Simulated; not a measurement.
## NaI (Fm-3m):H_I, thermodynamic levels from a 54-atom cell

Wanted: the transition levels of a hydrogen on a lattice site in NaI (Fm-3m), from a cell of 54 host atoms with 1 I taken out and 1 H put in.

Calculated with an electronic-structure code; place-levels on PBEsol runs: charge-transition levels and formation energies with image-charge correction and potential alignment at the atomic sites; PAW set soft_1.

### 1. The starting structure

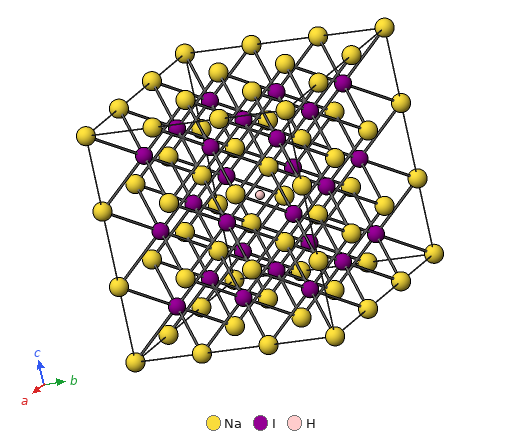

The starting structure, seen slightly off an axis (sodium yellow, iodine purple, hydrogen pink). Bonds to atoms that aren't drawn are left out. Some periodic images of atoms are drawn too.

The cell holds 54 atoms: 27 Na, 26 I and 1 H. Cell: a = 13.582 Å, b = 13.582 Å, c = 13.582 Å, α = 60.0°, β = 60.0°, γ = 60.0°. It derives from NaI (space group Fm-3m). Nearest the centre at fractional (0.500, 0.500, 0.500): H28 at 0.00 Å, Na51 at 3.20 Å, Na47 at 3.20 Å, Na35 at 3.20 Å, Na45 at 3.20 Å, Na29 at 3.20 Å, Na33 at 3.20 Å, I26 at 4.53 Å.

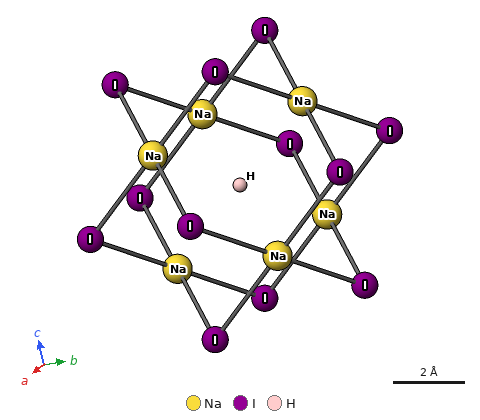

The atoms within 5 Å of the centre.

Structure file:

```xyz
54
Lattice="0.0000 9.6039 9.6039 9.6039 0.0000 9.6039 9.6039 9.6039 0.0000" Properties=species:S:1:pos:R:3 pbc="T T T"
Na    0.0000    0.0000    0.0000
I     3.2013    3.2013    3.2013
Na    3.2013    3.2013    0.0000
I     6.4026    6.4026    3.2013
Na    6.4026    6.4026    0.0000
I     9.6039    9.6039    3.2013
Na    3.2013    0.0000    3.2013
I     6.4026    3.2013    6.4026
Na    6.4026    3.2013    3.2013
I     9.6039    6.4026    6.4026
Na    9.6039    6.4026    3.2013
I    12.8052    9.6039    6.4026
Na    6.4026    0.0000    6.4026
I     9.6039    3.2013    9.6039
Na    9.6039    3.2013    6.4026
I    12.8052    6.4026    9.6039
Na   12.8052    6.4026    6.4026
I    16.0065    9.6039    9.6039
Na    0.0000    3.2013    3.2013
I     3.2013    6.4026    6.4026
Na    3.2013    6.4026    3.2013
I     6.4026    9.6039    6.4026
Na    6.4026    9.6039    3.2013
I     9.6039   12.8052    6.4026
Na    3.2013    3.2013    6.4026
I     6.4026    6.4026    9.6039
Na    6.4026    6.4026    6.4026
H     9.6039    9.6039    9.6039
Na    9.6039    9.6039    6.4026
I    12.8052   12.8052    9.6039
Na    6.4026    3.2013    9.6039
I     9.6039    6.4026   12.8052
Na    9.6039    6.4026    9.6039
I    12.8052    9.6039   12.8052
Na   12.8052    9.6039    9.6039
I    16.0065   12.8052   12.8052
Na    0.0000    6.4026    6.4026
I     3.2013    9.6039    9.6039
Na    3.2013    9.6039    6.4026
I     6.4026   12.8052    9.6039
Na    6.4026   12.8052    6.4026
I     9.6039   16.0065    9.6039
Na    3.2013    6.4026    9.6039
I     6.4026    9.6039   12.8052
Na    6.4026    9.6039    9.6039
I     9.6039   12.8052   12.8052
Na    9.6039   12.8052    9.6039
I    12.8052   16.0065   12.8052
Na    6.4026    6.4026   12.8052
I     9.6039    9.6039   16.0065
Na    9.6039    9.6039   12.8052
I    12.8052   12.8052   16.0065
Na   12.8052   12.8052   12.8052
I    16.0065   16.0065   16.0065
```

Known beforehand: the electronic dielectric constant, 3.48, and the static one, 7.34, from a response run on this crystal (DFPT, PBEsol) at that run's own cell.

The cell's shortest repeat is 13.6 Å.

### 2. The runs of each charge state

Levels follow from differences of total energies between charge states, each relaxed by itself.

Random displacements of about 0.05 Å break the site symmetry at the start, so that the relaxation can reach a distorted minimum if there is one. Forces are taken at one point at (¼, ¼, ¼). The cell holds 1 electron more than the neutral one, with a uniform background that keeps it neutral on the whole. The electron count is odd, so at least one spin is unpaired; this run locks the moment at 1 μB.

The sampling was tested on the host first: at the k-points planned (1x1x1 shifted 0.25 0.25 0.25) its energy lies 0.013 eV an atom from the dense-mesh value, under the bound of 0.02 eV set for this test; that bounds the host's error, not the defect's.

One state's input; the others differ in charge, spin, start and seed, and in occupations where the table says so.

Input file qm1_M1.relax/input.yaml:

```yaml
crystal:
  lattice:
    - [0.0, 3.20130261, 3.20130261]
    - [3.20130261, 0.0, 3.20130261]
    - [3.20130261, 3.20130261, 0.0]
  atoms:
    - { symbol: Na, position: [0.0, 0.0, 0.0] }
    - { symbol: I, position: [0.5, 0.5, 0.5] }
  supercell: [3, 3, 3]
  defects: [{ substitution: { at: 27, symbol: H } }]
total_charge: -1
basis:
  ecutwfc: 420
  xc_grid: 2
hamiltonian:
  xc: pbesol
  pseudopotentials: { kind: paw, paw: { folder: soft_1 }, xc_functional: pbe }
kpoints:
  mp_grid: { grid: [1, 1, 1], shift: [0.25, 0.25, 0.25] }
magnetization:
  spin_polarized: true
  initial_magnetization: 1
  spin_locking: { lock_magnetization: hard }
scf:
  occupations: { method: fixed }
  max_iter: 100
output:
  forces: true
  charged_corrections: { epsilon: 3.48, static_epsilon: 7.34 }
relax:
  f_tol: 0.02
  max_steps: 80
  random_displacement: { amplitude: 0.05, seed: 5100 }
checkpoint:
  write: "../qm1_M1.relax.run"
  compress: false
  write_wavefunctions: true
  write_every: 100000
```

Started as:

```sh
$ dft run input.yaml --threads 4 --pin off --max-ram 15073MiB --backend cpu --events-out ev --progress --plain --runs-dir out
```

Defect states can disperse in a cell of this size, so the energy is taken again at a 2×2×2 shifted mesh, on the relaxed structure.

The run of this state that the levels use, under PBEsol:

Input file qm1_M1.point/input.yaml:

```yaml
crystal:
  checkpoint: "../qm1_M1.relax.run"
  host: checkpoint
total_charge: -1
basis:
  ecutwfc: 420
  xc_grid: 2
hamiltonian:
  xc: pbesol
  pseudopotentials: { kind: paw, paw: { folder: soft_1 }, xc_functional: pbe }
kpoints:
  mp_grid: { grid: [2, 2, 2], shift: [0.5, 0.5, 0.5] }
magnetization:
  spin_polarized: true
  initial_magnetization: 1
  spin_locking: { lock_magnetization: hard }
scf:
  occupations: { method: fermi_dirac, width: 0.01 }
  max_iter: 100
output:
  forces: true
  eigenvalues: true
  charged_corrections:
    epsilon: 3.48
    static_epsilon: 7.34
    defect_position: [0.5, 0.5, 0.5]
  eigenstates: { localisation: true }
  populations: true
  efg: {}
  band_densities: [{ bands: [v1, v1] }, { bands: [c1, c1] }]
  write_density: true
  write_potential: true
  volumetric_format: npy
checkpoint:
  read: "../qm1_M1.relax.run"
  write: "../qm1_M1.point.run"
  compress: false
  write_wavefunctions: false
  write_every: 100000
```

Relaxations under PBEsol at one point at (¼, ¼, ¼); times on 4 threads of Arm Neoverse V1, shared host:

| charge | moment (μB) | occupations | outcome | steps | largest displacement against the far atoms (Å) | time |
| --- | --- | --- | --- | --- | --- | --- |
| −1 | 1 | fixed | converged | 14 | 0.79 | 14 min |
| 0 | 0 | fixed | converged | 14 | 0.69 | 6.5 min |
| +1 | 1 | fixed | converged | 5 | 0.25 | 6.4 min |

Single points under PBEsol at a 2×2×2 shifted mesh; times on 4 threads of Arm Neoverse V1, shared host:

| charge | moment (μB) | occupations | outcome | time |
| --- | --- | --- | --- | --- |
| −1 | 1 | fermi-dirac | converged | 9.4 min |
| 0 | 0 | fermi-dirac | converged | 4.2 min |
| +1 | 1 | fermi-dirac | converged | 9.7 min |

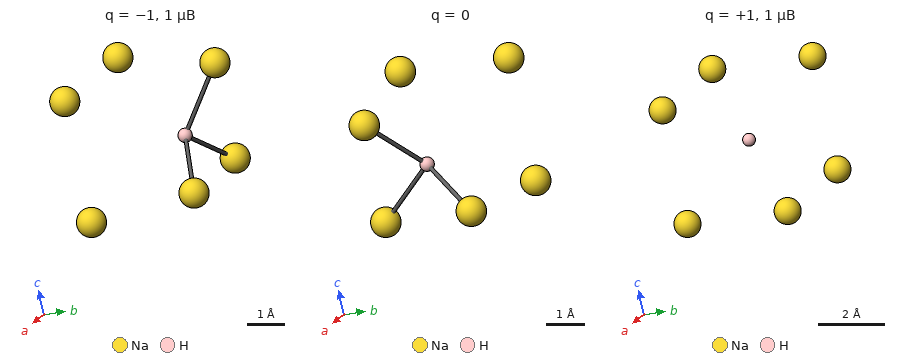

The structures near the centre after relaxation with PBEsol, by charge. Bonds to atoms that aren't drawn are left out.

Distances (Å) from H28 to the nearest atoms after relaxation with PBEsol:

| charge | moment (μB) | 1. | 2. | 3. | 4. | 5. | 6. |
| --- | --- | --- | --- | --- | --- | --- | --- |
| −1 | 1 | Na 2.29 | Na 2.30 | Na 2.30 | Na 3.82 | Na 3.82 | Na 3.82 |
| 0 | 0 | Na 2.34 | Na 2.34 | Na 2.35 | Na 3.74 | Na 3.75 | Na 3.76 |
| +1 | 1 | Na 3.43 | Na 3.44 | Na 3.44 | Na 3.47 | Na 3.47 | Na 3.48 |

### 3. place-levels, PBEsol

A charged cell interacts with its images and the background, and its potential has another zero than the host's. place-levels removes the first by a point-charge model, screened by the static dielectric constant since the ions have relaxed around the charge, and the second by comparing potentials at atoms far from the defect.

The host is a run of the defect-free crystal in the same cutoffs, grids and k-points, so that basis and sampling errors cancel in part in the differences. The host is run in a cell of 2 atoms on a matching mesh. Its band edges are searched through the zone by a band path, so the gap is smaller than, or equal to, that on the mesh. Chemical potentials are energies per atom of I (solid I2 (Cmce)) and H (H2 molecule), run with the same functional and cutoff.

Input file levels.point.yaml:

```yaml
host:
  run: host.point.run
states: [qm1_M1.point.run, q0.point.run, qp1_M1.point.run]
geometry_from:
  qm1_M1.point.run: qm1_M1.relax.run
  q0.point.run: q0.relax.run
  qp1_M1.point.run: qp1_M1.relax.run
chemical_potentials:
  I:
    energy: -7432.38568
    dataset: "<sha256 of the dataset>"
  H:
    energy: -15.609228
    dataset: "<sha256 of the dataset>"
epsilon: 3.48
static_epsilon: 7.34
vertical:
  - { from: qm1_M1.point.run, to: qm1_M1.point_neutral.run }
  - { from: qp1_M1.point.run, to: qp1_M1.point_neutral.run }
```

Started as:

```sh
$ dft place-levels levels.point.yaml -- --threads 4 --pin off --max-ram 15073MiB
```

Numbers of over 12 decimals in the logs are rounded to 6 here.

Output:

```text
[... repeated set-up lines and file paths are left out, and long positions are rounded to six places ...]
(+1/0) 0.310 eV above the valence edge, 3.284 eV under the conduction edge
(0/-1) 3.628 eV above the valence edge (+4.343 eV without the band-filling correction), in the conduction band
formation energy of charge +1: +2.436 eV with the Fermi level at the valence edge
formation energy of charge 0: +2.746 eV with the Fermi level at the valence edge
formation energy of charge -1: +6.374 eV with the Fermi level at the valence edge
vertical -1 to 0: no energy, since no alignment is typed
  the change from vertical[0].from (qm1_M1.point.run) to vertical[0].to (qm1_M1.point_neutral.run): by its potential at epsilon 3.48 it stands at 0.549 0.385 0.548, with an rms radius of about 5.2 Å (3.0 2.9 3.0 Å across the planes of the cell's vectors); [...]
vertical +1 to 0: no energy, since no alignment is typed
  the change from vertical[1].from (qp1_M1.point.run) to vertical[1].to (qp1_M1.point_neutral.run): by its potential at epsilon 3.48 it stands at 0.501 0.498 0.501, with an rms radius of about 0.0 Å (0.0 0.0 0.0 Å across the planes of the cell's vectors); [...]
  edges by pbesol, gap 3.595 eV; the host is sampled to repeats of 27.16 Å
  the defect's cells are sampled to repeats of 27.16 Å, like sampling
  charge +1: -233175.0920 eV with its correction of -0.001 eV, at epsilon 7.34, aligned at sites: -0.2356 eV, mean over 21 atomic sites at or beyond 6.79 Å from the defect at [0.5000, 0.5000, 0.5000], with -0.000000 for the charge's moments and without [...]
  charge 0: +0.000 eV for its dipole among its images, +0.012 omitted
  charge -1: -233163.9137 eV with its correction of +0.425 eV, at epsilon 7.34, aligned at sites: -0.1911 eV, mean over 21 atomic sites at or beyond 6.79 Å from the defect at [0.5000, 0.5000, 0.5000], with -0.000000 for the charge's moments and without [...]
  of states[2] (qp1_M1.point.run): its alignment with the host at atomic sites is doubtful: the cell is too small to show whether the defect's potential has decayed: take a larger one
  of states[1] (q0.point.run): its alignment with the host at atomic sites is doubtful: the cell is too small to show whether the defect's potential has decayed: take a larger one
  of states[0] (qm1_M1.point.run): it parts from the run at its places by a charge that spreads by about 3 Å along one vector (1.9 Å or more is wide), by its potential at epsilon 3.48, taken for that of held ions (one typed too small widens it), where the [...]
  of vertical[0].from (qm1_M1.point.run): its moments are held at its close (magnetization.spin_locking), by a field of 0.181 eV a Bohr magneton, and its energy and levels are of the state that this holds: a run that lets them go can end lower; [...]
```

Run time: 0.34 s. Hardware: 4 threads of Arm Neoverse V1, shared host.

Levels between the charges placed, in eV above the valence top:

|  | gap (eV) | (+1/0) | (0/−1) |
| --- | --- | --- | --- |
| PBEsol | 3.59 | 0.31 | 3.63 |

Corrections by state:

| charge | moment (μB) | image terms and alignment (eV) | band filling (eV) | ε used | over the lowest of its charge, as the program ranks them, band filling apart (eV) |
| --- | --- | --- | --- | --- | --- |
| +1 | 1.0 | -0.001 | - | 7.34 | 0.000 |
| 0 | 0.0 | 0.000 | - | - | 0.000 |
| −1 | 1.0 | 0.425 | -0.714 | 7.34 | 0.000 |

The charged structures listed were also run neutral, and place-levels reads from each pair, by the potential or the spins, how wide the charge is by which they differ; that can be the carrier of either run.

| charge | rms radius (Å) | spread where it is widest against the cell (Å) | wide from (Å) | reading |
| --- | --- | --- | --- | --- |
| +1 | 0.0 | 0.00 | 1.92 | narrow |
| −1 | 5.2 | 3.03 | 1.92 | wide |

The neutral runs of these pairs need not share the spin of the lowest neutral state, and very wide values only mean spread over the cell.

From the program's caveats on the states, each cut to its opening words:

- charge +1 (1 μB), 0, −1 (1 μB): its alignment with the host at atomic sites is doubtful: the cell is too small to show whether the defect's potential has decayed: take a larger one
- charge −1 (1 μB): it parts from the run at its places by a charge that spreads by about 3 Å along one vector (1.9 Å or more is wide), by its potential at epsilon 3.48, taken for [...]
- charge −1 (1 μB): a band-filling correction moves a carrier to the host's band edge, which changes its energy by -0.714 eV
- charge −1 (1 μB): its moments are held at its close (magnetization.spin_locking), by a field of 0.181 eV a Bohr magneton, and its energy and levels are of the state that this [...]

The host's formation energy from the elements is -1.263 eV per atom; it sets how far the chemical potentials can move.

Limit set by the element alone; other compounds of these elements are not counted. Chemical potentials from the elements' reference states: I 0.00 eV, Na -2.53 eV, H 0.00 eV. Formation energy by charge state (I-rich; gap 3.59 eV):

| charge | at valence top (eV) | at conduction bottom (eV) | correction included (eV) |
| --- | --- | --- | --- |
| +1 | 2.44 | 6.03 | 0.00 |
| 0 | 2.75 | 2.75 | 0.00 |
| −1 | 6.37 | 2.78 | -0.29 |

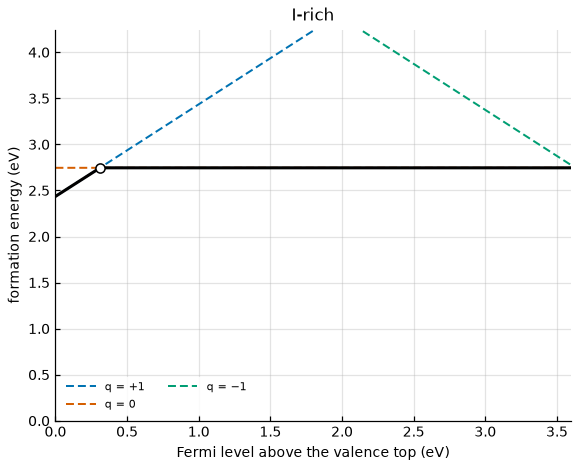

Formation energy against Fermi level; the thick line follows the lowest charge state and circles mark the transition levels.

Limit set by the element alone; other compounds of these elements are not counted. Chemical potentials from the elements' reference states: Na 0.00 eV, I -2.53 eV, H 0.00 eV. Formation energy by charge state (Na-rich; gap 3.59 eV):

| charge | at valence top (eV) | at conduction bottom (eV) | correction included (eV) |
| --- | --- | --- | --- |
| +1 | -0.09 | 3.51 | 0.00 |
| 0 | 0.22 | 0.22 | 0.00 |
| −1 | 3.85 | 0.25 | -0.29 |

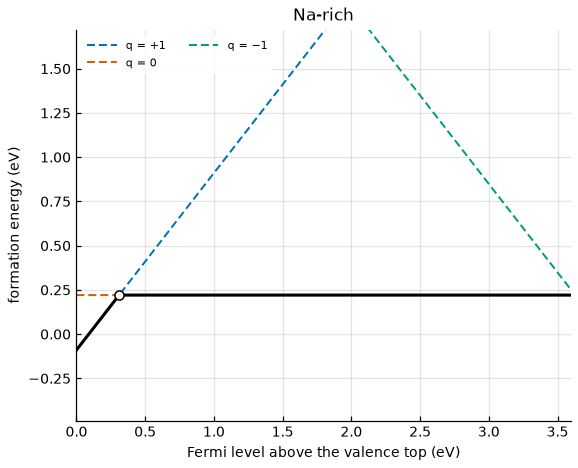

Formation energy against Fermi level; the thick line follows the lowest charge state and circles mark the transition levels.

### 4. Effect of the sampling

The relaxations' own energies give the levels at their sampling, for comparison.

Input file levels.relax_mesh.yaml:

```yaml
host:
  run: host.relax.run
states: [qm1_M1.relax.run, q0.relax.run, qp1_M1.relax.run]
chemical_potentials:
  I:
    energy: -7432.38568
    dataset: "<sha256 of the dataset>"
  H:
    energy: -15.609228
    dataset: "<sha256 of the dataset>"
```

Started as:

```sh
$ dft place-levels levels.relax_mesh.yaml -- --threads 4 --pin off --max-ram 15073MiB
```

Output:

```text
(+1/0) 0.262 eV above the valence edge, 3.325 eV under the conduction edge
[...]
formation energy of charge +1: +2.379 eV with the Fermi level at the valence edge
formation energy of charge 0: +2.641 eV with the Fermi level at the valence edge
formation energy of charge -1: +6.268 eV with the Fermi level at the valence edge
  edges by pbesol, gap 3.588 eV; the host is sampled to repeats of 13.58 Å
[... the lines on each state left out ...]
```

It took 0.11 s on 4 threads.

Levels between neighbouring charges, in eV above the valence top:

|  | gap (eV) | (+1/0) | (0/−1) |
| --- | --- | --- | --- |
| one point at (¼, ¼, ¼) | 3.59 | 0.26 | 3.63 |
| a 2×2×2 shifted mesh | 3.59 | 0.31 | 3.63 |

Going from one point at (¼, ¼, ¼) to a 2×2×2 shifted mesh moves the levels that carry no band-filling term by up to 0.05 eV and formation energies against the elements by up to 0.11 eV; band-filling terms, which differ between samplings, are in these energies.

### 5. Outcome

| Quantity | Value |
| --- | --- |
| gap of the host | 3.59 eV (PBEsol) |
| level (plus 1/0) | 0.31 eV above the valence top |
| level (0/minus 1) | 3.63 eV above the valence top, past the conduction bottom (4.34 eV above the valence top without the band-filling term) |
| lowest of the charges placed, just above the valence top (0.02 eV) | +1 |
| lowest of the charges placed, just below the conduction bottom (0.02 eV) | 0 |
| lowest formation energy at mid-gap of the charges run, I-rich | 2.75 eV |
| lowest formation energy at mid-gap of the charges run, Na-rich | 0.22 eV |

Of the charges placed (−1, 0 and +1), the lowest changes at 0.31 eV (+1/0) above the valence top, in a gap of 3.59 eV. Charges above +1 were not placed, so these runs say nothing of levels that involve them. States placed: +1 at 1 μB; 0 at 0 μB; −1 at 1 μB. Other spin states or structures, where not listed, weren't placed. The program finds carriers beyond a band edge of the host and adds a band-filling term at charge −1 (-0.71 eV); steps to such a charge show no bound level, and a defect level inside a band would be read the same way. H is taken at its element; compounds, which aren't counted here, bound the chemical potentials and would shift these formation energies. Going from one point at (¼, ¼, ¼) to a 2×2×2 shifted mesh moves the levels that carry no band-filling term by up to 0.05 eV and formation energies against the elements by up to 0.11 eV; band-filling terms, which differ between samplings, are in these energies. The program doubts the alignment of potentials for at least one state, a sign that the cell is small. Keep in mind: PBEsol makes the gap too small and tends to spread out bound carriers; spin–orbit coupling, which can matter with heavy atoms, is left out.

[Logs are printed without paths, hosts, clocks, repeated set-up lines and the standing remarks that a program may print on its own settings, such as how far it seeks lower states.]

[Hosts, paths, dates, database ids (printed as entryN), source tags and the programs' standing remarks are cut or masked in the printed files.]

[Where a table of states has a column of steps, it counts the stored structures, which are thinned; the runs took as many ionic steps or more.]

[A defect's name tells the site on which it was built; relaxed atoms can leave that site.]

[For some hosts the program warned that the k-mesh of the response run may be too coarse for force constants and the static dielectric constant; such warnings are not shown here.]
